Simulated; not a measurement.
# Mn_B (+2) in a 96-atom cell of B (R-3m)

How does the lattice of B (R-3m) respond to Mn_B at charge +2, and which states lie at the filling edge? The model is a cell of 96 host atoms with 1 B taken out and 1 Mn put in.

Method: plane-wave PAW DFT, PBEsol; relaxation and single points of a defect supercell at fixed charge in a uniform background.

## Step 1: Starting point

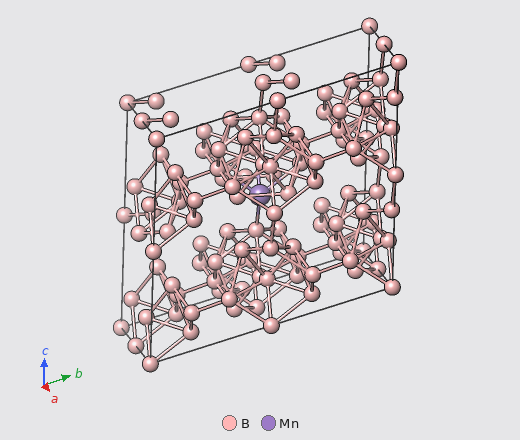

Start, viewed slightly off an axis; boron pink, manganese light purple. Bonds to atoms that aren't drawn are left out. Some periodic images of atoms are drawn too.

The cell holds 96 atoms: 95 B and 1 Mn. Cell: a = 10.057 Å, b = 10.057 Å, c = 10.057 Å, α = 58.0°, β = 58.0°, γ = 58.0°. It derives from B (space group R-3m). Nearest the centre at fractional (0.505, 0.505, 0.327): Mn74 at 0.00 Å, B6 at 1.67 Å, B39 at 1.74 Å, B61 at 1.74 Å, B80 at 1.79 Å, B35 at 1.79 Å, B58 at 1.79 Å, B67 at 2.86 Å. The cell carries charge +2.

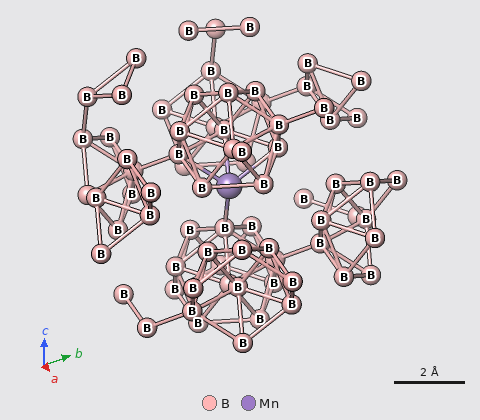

The atoms within 5 Å of the centre.

Screening for the image-charge correction: ε∞ = (10.40, 10.40, 7.74), ε0 = (10.57, 10.57, 7.78), computed on the host (DFPT, PBEsol).

The cell's shortest repeat is 9.8 Å.

The total moment is held at 2 μB.

## Step 2: Relaxation, PBEsol

Each atom starts 0.05 Å or so off its site in a random direction: a symmetric start keeps its symmetry, and would miss off-centre moves and Jahn–Teller distortions. Forces are taken at the zone centre alone. The cell holds 2 electrons fewer than the neutral one, with a uniform background that keeps it neutral on the whole. The moment is locked at 2 μB to get this spin state; other moments, where tried, are runs of their own.

The input, qp2_M2.relax/input.yaml:

```yaml
crystal:
  lattice:
    - [2.43825083, 1.40772477, 4.16655833]
    - [-2.43825083, 1.40772477, 4.16655833]
    - [0.0, -2.81544954, 4.16655833]
  atoms:
    - { symbol: B, position: [0.01061443, 0.65382878, 0.01061443] }
    - { symbol: B, position: [0.01061443, 0.01061443, 0.65382878] }
    - { symbol: B, position: [0.65382878, 0.01061443, 0.01061443] }
    - { symbol: B, position: [0.34617122, 0.98938557, 0.98938557] }
    - { symbol: B, position: [0.98938557, 0.34617122, 0.98938557] }
    - { symbol: B, position: [0.98938557, 0.98938557, 0.34617122] }
    - { symbol: B, position: [0.22158663, 0.62980954, 0.22158663] }
    - { symbol: B, position: [0.22158663, 0.22158663, 0.62980954] }
    - { symbol: B, position: [0.62980954, 0.22158663, 0.22158663] }
    - { symbol: B, position: [0.37019046, 0.77841337, 0.77841337] }
    - { symbol: B, position: [0.77841337, 0.37019046, 0.77841337] }
    - { symbol: B, position: [0.77841337, 0.77841337, 0.37019046] }
  supercell: [2, 2, 2]
  defects: [{ substitution: { at: 73, symbol: Mn } }]
total_charge: 2
basis:
  ecutwfc: 420
  xc_grid: 2
hamiltonian:
  xc: pbesol
kpoints:
  mp_grid: { grid: [1, 1, 1] }
magnetization:
  spin_polarized: true
  initial_magnetization: 2
  spin_locking: { lock_magnetization: hard }
scf:
  occupations: { method: fixed }
  max_iter: 60
output:
  forces: true
  charged_corrections: { epsilon: [10.4, 10.4, 7.74], static_epsilon: [10.57, 10.57, 7.78] }
relax:
  f_tol: 0.02
  max_steps: 80
  random_displacement: { amplitude: 0.05, seed: 577 }
checkpoint:
  write: "../qp2_M2.relax.run"
  compress: false
  write_wavefunctions: true
  write_every: 100000
```

Run with:

```bash
dft run input.yaml --threads 4 --pin off --max-ram 6594MiB --backend cpu --events-out ev --progress --plain --runs-dir out
```

Numbers of over 12 decimals in the logs are rounded to 6 here.

What it wrote:

```text
[... repeated set-up lines and file paths are left out, and long positions are rounded to six places ...]
Engine: dft, aarch64-unknown-linux-gnu
Pseudopotentials: kind: paw
Pseudopotential: B, paw, valence charge 3, recommended cutoff 420 eV (normal), B.paw
Pseudopotential: Mn, paw, valence charge 15, recommended cutoff 420 eV (normal), Mn.paw
Functional definition: PBEsol
  exchange = pbesol_x
  correlation = pbesol_c
Crystal: 96 atoms, lattice volume = 686.459 Å³
Basis set: ecut = 420 eV, 13449 PW (Γ), exchange–correlation on 144×144×144 points (8 copies of the dense FFT grid, shifted against one another)
Bands: 246, of which v1, the nominal top of the filled ones, is band 149 counted from 1 (148 counted from 0)
Symmetry: 1 space group operations
k-points: 1
Non-local potential: B, projectors of the file, l = 0: 2, l = 1: 2, l = 2: 1
Non-local potential: Mn, projectors of the file, l = 0: 3, l = 1: 2, l = 2: 3, l = 3: 1
PAW form: soft (Blöchl's): semilocal exchange-correlation on the pseudo side does not see the compensation charge
PAW frozen core: B, regenerated for the run's functional, and the local potential with it (the file was generated under x = pbe(κ = 0.804, μ = 0.219515), c = pbe(β = 0.066725))
PAW frozen core: Mn, regenerated for the run's functional, and the local potential with it (the file was generated under x = pbe(κ = 0.804, μ = 0.219515), c = pbe(β = 0.066725))
PAW one-centre angular grid: B, 110 points (default); XC on 64 Gauss nodes
PAW one-centre angular grid: Mn, 590 points (default); XC on 64 Gauss nodes
Initial density: superposition of atomic densities (chi_scale 0.1, normalization cell, long waves kept (reshape's long-wave potential 0.19 eV rms))
Starting moments: Σ|m| = 2 μB on 96 of 96 sites
Initial wavefunctions: pseudopotential atomic-orbital guess
Functional: x = pbesol(κ = 0.804, μ = 0.123457), c = pbesol(β = 0.046)
SCF iter   1: F=—  HF=-18431.941150 eV  |F-HF|=—  |Δ(HF+E_count)|=         —  Δρ=7.52e-2 (↑7.52e-2 ↓7.02e-2)  dr2=2.61e2  dr2_m=9.28e-2  M=2.000 μB ∫|m|=2.001 μB  β_m=0.30  ethr=3.10e-3  ⟨swp⟩=5.0  Hψ=2003  notcnv=0  defer=188
preconditioner: auto → Resta (q_TF=auto, 2.374 Å⁻¹)  ε∞=4.6  [insulator: Δε(μ)=0.069 eV  Ē_g=12.774 eV  n_scr=168 (ndim 8)  ℏωp=24.1 eV  f_vac=0.000  ε∞_Penn≈4.6]
spin=Collinear: Resta preconditioning applied to the charge; magnetization (m = ρ↑ − ρ↓) channel mixes plain (no charge-response kernel on spin).
SCF iter   2: F=—  HF=-18409.491079 eV  |F-HF|=—  |Δ(HF+E_count)|=    2.25e1  Δρ=7.06e-2 (↑6.36e-2 ↓7.06e-2)  dr2=1.48e2  dr2_m=2.01e-1  M=2.000 μB ∫|m|=2.007 μB  β_m=0.27  ethr=3.10e-3  ⟨swp⟩=3.5  Hψ=856  notcnv=0  defer=185
SCF iter   3: F=—  HF=-18394.320319 eV  |F-HF|=—  |Δ(HF+E_count)|=    1.52e1  Δρ=3.17e-2 (↑3.17e-2 ↓3.14e-2)  dr2=4.44e1  dr2_m=4.20e-2  M=2.000 μB ∫|m|=2.013 μB  β_m=0.33  ethr=3.10e-3  ⟨swp⟩=2.5  Hψ=819  notcnv=0  defer=187
SCF iter   4: F=—  HF=-18382.735204 eV  |F-HF|=—  |Δ(HF+E_count)|=    1.16e1  Δρ=1.26e-2 (↑1.26e-2 ↓1.21e-2)  dr2=6.48e0  dr2_m=2.73e-2  M=2.000 μB ∫|m|=2.091 μB  β_m=0.38  ethr=3.10e-3  ⟨swp⟩=3.0  Hψ=669  notcnv=0  defer=187
SCF iter   5: F=—  HF=-18380.780927 eV  |F-HF|=—  |Δ(HF+E_count)|=    1.95e0  Δρ=1.45e-2 (↑3.97e-3 ↓1.45e-2)  dr2=2.63e0  dr2_m=3.19e-1  M=2.000 μB ∫|m|=2.157 μB  β_m=0.69  ethr=2.17e-3  ⟨swp⟩=3.0  Hψ=656  notcnv=0  defer=186
SCF iter   6: F=—  HF=-18380.670989 eV  |F-HF|=—  |Δ(HF+E_count)|=   1.10e-1  Δρ=4.18e-3 (↑2.55e-3 ↓4.18e-3)  dr2=6.22e-1  dr2_m=2.43e-2  M=2.000 μB ∫|m|=2.209 μB  β_m=0.63  ethr=8.84e-4  ⟨swp⟩=2.0  Hψ=412  notcnv=0  defer=189
SCF iter   7: F=—  HF=-18380.643365 eV  |F-HF|=—  |Δ(HF+E_count)|=   2.76e-2  Δρ=5.50e-3 (↑8.25e-4 ↓5.50e-3)  dr2=6.14e-1  dr2_m=4.08e-2  M=2.000 μB ∫|m|=2.224 μB  β_m=0.72  ethr=2.09e-4  ⟨swp⟩=3.0  Hψ=363  notcnv=0  defer=190
SCF iter   8: F=—  HF=-18380.618855 eV  |F-HF|=—  |Δ(HF+E_count)|=   2.45e-2  Δρ=4.05e-3 (↑2.71e-4 ↓4.05e-3)  dr2=2.76e-1  dr2_m=2.48e-2  M=2.000 μB ∫|m|=2.212 μB  β_m=0.86  ethr=2.06e-4  ⟨swp⟩=2.5  Hψ=313  notcnv=0  defer=190
SCF iter   9: F=—  HF=-18380.615417 eV  |F-HF|=—  |Δ(HF+E_count)|=   3.44e-3  Δρ=2.78e-3 (↑2.29e-4 ↓2.78e-3)  dr2=1.16e-1  dr2_m=1.22e-2  M=2.000 μB ∫|m|=2.174 μB  β_m=0.93  ethr=9.26e-5  ⟨swp⟩=2.0  Hψ=315  notcnv=0  defer=190
SCF iter  10: F=—  HF=-18380.618373 eV  |F-HF|=—  |Δ(HF+E_count)|=   2.96e-3  Δρ=3.24e-3 (↑6.30e-4 ↓3.24e-3)  dr2=1.57e-1  dr2_m=1.30e-2  M=2.000 μB ∫|m|=2.210 μB  β_m=0.70  ethr=3.88e-5  ⟨swp⟩=2.5  Hψ=440  notcnv=0  defer=189
SCF iter  11: F=—  HF=-18380.616099 eV  |F-HF|=—  |Δ(HF+E_count)|=   2.27e-3  Δρ=2.04e-3 (↑1.82e-4 ↓2.04e-3)  dr2=6.22e-2  dr2_m=6.12e-3  M=2.000 μB ∫|m|=2.204 μB  β_m=0.85  ethr=3.88e-5  ⟨swp⟩=2.0  Hψ=312  notcnv=0  defer=190
SCF iter  12: F=—  HF=-18380.615394 eV  |F-HF|=—  |Δ(HF+E_count)|=   7.05e-4  Δρ=1.13e-3 (↑9.59e-5 ↓1.13e-3)  dr2=1.98e-2  dr2_m=1.80e-3  M=2.000 μB ∫|m|=2.199 μB  β_m=0.79  ethr=2.09e-5  ⟨swp⟩=1.5  Hψ=310  notcnv=0  defer=186
SCF iter  13: F=—  HF=-18380.615105 eV  |F-HF|=—  |Δ(HF+E_count)|=   2.89e-4  Δρ=1.73e-4 (↑1.31e-5 ↓1.73e-4)  dr2=4.80e-4  dr2_m=4.18e-5  M=2.000 μB ∫|m|=2.194 μB  β_m=0.69  ethr=6.66e-6  ⟨swp⟩=2.0  Hψ=312  notcnv=0  defer=188
SCF iter  14: F=—  HF=-18380.615476 eV  |F-HF|=—  |Δ(HF+E_count)|=   3.70e-4  Δρ=7.00e-6 (↑6.66e-6 ↓7.00e-6)  dr2=1.29e-6  dr2_m=1.84e-7  M=2.000 μB ∫|m|=2.195 μB  β_m=0.75  ethr=1.61e-7  ⟨swp⟩=2.0  Hψ=402  notcnv=0  defer=187
SCF iter  15: F=—  HF=-18380.615477 eV  |F-HF|=—  |Δ(HF+E_count)|=   1.61e-6  Δρ=7.74e-5 (↑4.63e-6 ↓7.74e-5)  dr2=8.89e-5  dr2_m=9.00e-6  M=2.000 μB ∫|m|=2.195 μB  β_m=0.75  ethr=4.31e-10  ⟨swp⟩=3.0  Hψ=1096  notcnv=0
SCF iter  16: F=—  HF=-18380.615476 eV  |F-HF|=—  |Δ(HF+E_count)|=   1.04e-6  Δρ=1.81e-5 (↑3.36e-6 ↓1.81e-5)  dr2=4.02e-6  dr2_m=6.77e-7  M=2.000 μB ∫|m|=2.195 μB  β_m=0.88  ethr=4.31e-10  ⟨swp⟩=1.5  Hψ=1041  notcnv=0
SCF iter  17: F=—  HF=-18380.615476 eV  |F-HF|=—  |Δ(HF+E_count)|=   1.24e-9  Δρ=1.29e-5 (↑2.10e-6 ↓1.29e-5)  dr2=2.49e-6  dr2_m=2.02e-7  M=2.000 μB ∫|m|=2.195 μB  β_m=0.72  ethr=4.31e-10  ⟨swp⟩=2.5  Hψ=799  notcnv=0
SCF iter  18: F=-18380.615476 eV  HF=-18380.615476 eV  |F-HF|=2.18e-7  |Δ(HF+E_count)|=   3.70e-8  Δρ=3.44e-6 (↑8.55e-7 ↓3.44e-6)  dr2=2.39e-7  dr2_m=1.23e-8  M=2.000 μB ∫|m|=2.195 μB  ethr=4.31e-10  ⟨swp⟩=2.0  Hψ=798  notcnv=0
SCF 1 converged in 18 iterations: F = -18380.615476 eV  dr2 = 2.39e-7
  greatest PAW one-centre occupation: 1.003 electrons in one spin orbital (limit 2), on the Mn atom at site 73 (counted from 0), in its partial waves of l = 1
[...]
relax step   8: F+E_penalty+E_count = -18385.95177157 eV  Δ(F+E_penalty+E_count) = -2.792e-4 eV  max|allowed force component| = 2.094e-2 eV/Å  Δτ_max = 0.0024 Å  (8 SCF iters, accepted)
relax step   9: F+E_penalty+E_count = -18385.95172231 eV  Δ(F+E_penalty+E_count) = +4.926e-5 eV  max|allowed force component| = 2.526e-2 eV/Å  Δτ_max = 0.0100 Å  (9 SCF iters, rejected (line search))
SCF iter   1: F=—  HF=-18385.951585 eV  |F-HF|=—  |Δ(HF+E_count)|=         —  Δρ=2.82e-4 (↑2.47e-4 ↓2.82e-4)  dr2=9.07e-4  dr2_m=2.47e-4  M=2.000 μB ∫|m|=2.468 μB  β_m=0.30  ethr=3.43e-6  ⟨swp⟩=4.5  Hψ=913  notcnv=0  defer=190
SCF iter   2: F=—  HF=-18385.951552 eV  |F-HF|=—  |Δ(HF+E_count)|=   3.27e-5  Δρ=2.05e-4 (↑1.70e-4 ↓2.05e-4)  dr2=3.11e-4  dr2_m=1.31e-4  M=2.000 μB ∫|m|=2.468 μB  β_m=0.59  ethr=3.04e-7  ⟨swp⟩=1.0  Hψ=508  notcnv=0  defer=181
SCF iter   3: F=—  HF=-18385.951602 eV  |F-HF|=—  |Δ(HF+E_count)|=   5.00e-5  Δρ=1.18e-4 (↑9.10e-5 ↓1.18e-4)  dr2=3.17e-4  dr2_m=1.02e-5  M=2.000 μB ∫|m|=2.468 μB  β_m=0.55  ethr=1.04e-7  ⟨swp⟩=2.0  Hψ=614  notcnv=0  defer=182
SCF iter   4: F=—  HF=-18385.951626 eV  |F-HF|=—  |Δ(HF+E_count)|=   2.40e-5  Δρ=1.36e-4 (↑1.26e-4 ↓1.36e-4)  dr2=5.65e-4  dr2_m=6.16e-6  M=2.000 μB ∫|m|=2.468 μB  β_m=0.41  ethr=1.04e-7  ⟨swp⟩=2.0  Hψ=612  notcnv=0  defer=187
SCF iter   5: F=—  HF=-18385.951600 eV  |F-HF|=—  |Δ(HF+E_count)|=   2.66e-5  Δρ=4.04e-5 (↑2.72e-5 ↓4.04e-5)  dr2=2.24e-5  dr2_m=2.50e-6  M=2.000 μB ∫|m|=2.468 μB  β_m=0.70  ethr=1.04e-7  ⟨swp⟩=2.0  Hψ=361  notcnv=0  defer=181
SCF iter   6: F=—  HF=-18385.951944 eV  |F-HF|=—  |Δ(HF+E_count)|=   3.44e-4  Δρ=1.27e-5 (↑5.11e-6 ↓1.27e-5)  dr2=8.47e-7  dr2_m=3.44e-7  M=2.000 μB ∫|m|=2.468 μB  β_m=0.80  ethr=7.50e-9  ⟨swp⟩=2.0  Hψ=610  notcnv=0  defer=180
SCF iter   7: F=—  HF=-18385.951945 eV  |F-HF|=—  |Δ(HF+E_count)|=   7.95e-7  Δρ=3.22e-6 (↑1.42e-6 ↓3.22e-6)  dr2=1.76e-7  dr2_m=2.08e-8  M=2.000 μB ∫|m|=2.468 μB  β_m=0.79  ethr=2.84e-10  ⟨swp⟩=3.0  Hψ=618  notcnv=0  defer=180
iter 8 did not close the SCF: its close was put off for a magnetic moment that had not settled (scf_convergence_deferred on its scf_iter line)
SCF iter   8: F=-18385.951945 eV  HF=-18385.951945 eV  |F-HF|=2.31e-8  |Δ(HF+E_count)|=   2.05e-8  Δρ=1.22e-6 (↑9.98e-7 ↓1.22e-6)  dr2=3.02e-8  dr2_m=4.38e-9  M=2.000 μB ∫|m|=2.468 μB  β_m=0.82  ethr=3.36e-11  ⟨swp⟩=4.0  Hψ=1104  notcnv=0
SCF iter   9: F=-18385.951945 eV  HF=-18385.951945 eV  |F-HF|=5.30e-9  |Δ(HF+E_count)|=   2.56e-9  Δρ=5.39e-7 (↑3.80e-7 ↓5.39e-7)  dr2=6.19e-9  dr2_m=4.70e-10  M=2.000 μB ∫|m|=2.468 μB  ethr=1.01e-11  ⟨swp⟩=1.0  Hψ=1110  notcnv=0
SCF 10 converged in 9 iterations: F = -18385.951945 eV  dr2 = 6.19e-9
relax step  10: F+E_penalty+E_count = -18385.95194464 eV  Δ(F+E_penalty+E_count) = -1.731e-4 eV  max|allowed force component| = 7.788e-3 eV/Å  Δτ_max = 0.0049 Å  (9 SCF iters, accepted)
NSCF: frozen V_eff on 1 k-points
the band table was solved once a step of the walk had ended and its energy, with any forces and stress, was formed, with the checks that follow a solve (2594 applications of the Hamiltonian). They found nothing against the state; [...]
SCF converged after 9 iterations
Stability checked in part: among states of this total moment the steps that led to this state did not find it unstable. No probe was made; neither looks for a lower state of another moment (fixed_total_moment; see scf.lower_state_search)
Magnetization: 2.0000 μB (150.0000 up, 148.0000 down)
Absolute magnetization: 2.4799 μB (∫|ρ↑−ρ↓|, with the PAW one-centre terms)
Spin contamination: 0.0561 ħ² per cell (⟨S²⟩ above its minimum at these occupations)
Per-site moments (μB) at R_I (Å): [(0.00222692, 0.689750), (-0.00265456, 0.692771), (0.00227779, 0.689784), [... 93 left out ...]
Free energy (F): -18385.951945 eV
Harris-Foulkes:  -18385.951945 eV  (|F-HF|=5.30e-9)
Internal energy: -18385.951945 eV  (E = F + TS)
E sigma→0 (E₀):  -18385.951945 eV
Fermi energy:    9.518822 (↑ 9.545637, ↓ 9.282669) eV
--- Per-component energies (eV) ---
  E_band       = 496.617299
  E_kinetic    = 5029.516469
  E_local      = -5975.396045  (includes V_loc(G=0)·N_el)
  E_nonlocal   = 1317.222470
  E_hartree    = 2231.646498
  E_xc         = -3165.973889
  E_vxc        = -3782.934817  (∫ρ·V_xc dr)
  E_paw        = -8440.740051  (= ΣΔE_a)
  E_vpaw       = -555.087203  (= ΣTr[D̂ρ^β])
  E_aug_tail   = -0.000289  (compensation charges beyond the density's cutoff)
  E_ewald      = -9383.794296
  E_core_change = 1.567189  (= ΣΔE_core)
  E_smearing   = -0.000000  (= −TS)
  E_closure    = 0.000000  (closes the sum)
  E_deformation_potential = 38.587580  (in the stress; not in F)
  Σ components = -18385.951945   (vs F -18385.951945, Δ=0.00e0)
--- Forces (eV/Å), atoms counted from 1 ---
  atom   1  B      0.00017549    -0.00048540    -0.00031594
  atom   2  B      0.00039096     0.00004988    -0.00000694
  [... 3 atoms left out ...]
  atom   6  B      0.00120115     0.00209166     0.00058015
  [... 17 atoms left out ...]
  atom  24  B      0.00183859    -0.00066793    -0.00033603
  [... 10 atoms left out ...]
  atom  35  B      0.00393933     0.00062258     0.00034484
  [... 3 atoms left out ...]
  atom  39  B     -0.00052944     0.00288348     0.00508071
  [... 5 atoms left out ...]
  atom  45  B     -0.00232025     0.00016788    -0.00068212
  [... 12 atoms left out ...]
  atom  58  B      0.00145509     0.00105091     0.00085026
  [... 2 atoms left out ...]
  atom  61  B     -0.00246949    -0.00584678    -0.00187147
  [... 5 atoms left out ...]
  atom  67  B     -0.00129264     0.00003600     0.00276256
  [... 6 atoms left out ...]
  atom  74  Mn     0.00778778    -0.00412626    -0.00415863
  [... 5 atoms left out ...]
  atom  80  B     -0.00342191     0.00012252    -0.00365303
  [... 16 atoms left out ...]
  max |Σ_I F_I| component: 2.74e-5 eV/Å
--- Charged-cell corrections in eV (Makov–Payne, q = +2.000 e, ε = [10.570, 10.570, 7.780]) ---
  F (periodic)     = -18385.951945  (uncorrected; the corrections below are reported, never added to it)
  E_corr1          = +0.981275  (monopole, q²α_M/2ε̄L, of the cell on which ε is isotropic)
  F Makov-Payne    = -18384.970669  (F + E_corr1; no measured alignment; for a localised charge, not one spread in a band: unchecked)
  no potential alignment in this run, which stands beside a crystal: run the host's input off dft write-host-input, and read the two finished runs by dft place-levels (neither reads a slab, a wire or a sheet, whose cell leaves a vacuum)
--- Band table (eV) ---
  k-point 0 ↑: bands = ["-69.4284", "-38.5694", "-38.3592", "-38.2436", [... 238 left out ...] "18.9442", "18.9936", "19.0123", "19.0409"]
  k-point 0 ↓: bands = ["-68.3517", "-37.8159", "-37.1257", "-37.0640", [... 238 left out ...] "18.9634", "19.0269", "19.0397", "19.0591"]
--- Relaxed structure (10 steps of the walk, 9 accepted, 0 SCFs on fresh bases) ---
  F+E_penalty+E_count = -18385.95194464 eV   max|allowed force component| = 7.788e-3 eV/Å
  atoms:
    - { symbol: B, position: [0.002786, 0.325903, 0.009218] }
    - { symbol: B, position: [0.006114, 0.005113, 0.328221] }
    [... 3 atoms left out ...]
    - { symbol: B, position: [0.486756, 0.485626, 0.146416] }
    [... 17 atoms left out ...]
    - { symbol: B, position: [0.386457, 0.385330, 0.692434] }
    [... 10 atoms left out ...]
    - { symbol: B, position: [0.384416, 0.691687, 0.397376] }
    [... 3 atoms left out ...]
    - { symbol: B, position: [0.328368, 0.506687, 0.512166] }
    [... 5 atoms left out ...]
    - { symbol: B, position: [0.312242, 0.611199, 0.619265] }
    [... 12 atoms left out ...]
    - { symbol: B, position: [0.692376, 0.384064, 0.396941] }
    [... 2 atoms left out ...]
    - { symbol: B, position: [0.507915, 0.327604, 0.511762] }
    [... 5 atoms left out ...]
    - { symbol: B, position: [0.612347, 0.311201, 0.618964] }
    [... 6 atoms left out ...]
    - { symbol: Mn, position: [0.514800, 0.514935, 0.293529] }
    [... 5 atoms left out ...]
    - { symbol: B, position: [0.618238, 0.617037, 0.319141] }
    [... 16 atoms left out ...]
```

It took 96 s on 4 threads of Arm Neoverse V2, shared host; peak memory 1.4 GiB.

[end of part 1 of 2]

[Logs are printed without paths, hosts, clocks, repeated set-up lines and the standing remarks that a program may print on its own settings, such as how far it seeks lower states.]

[Hosts, paths, dates, database ids (printed as entryN), source tags and the programs' standing remarks are cut or masked in the printed files.]

[A defect's name tells the site on which it was built; relaxed atoms can leave that site.]

[For some hosts the program warned that the k-mesh of the response run may be too coarse for force constants and the static dielectric constant; such warnings are not shown here.]
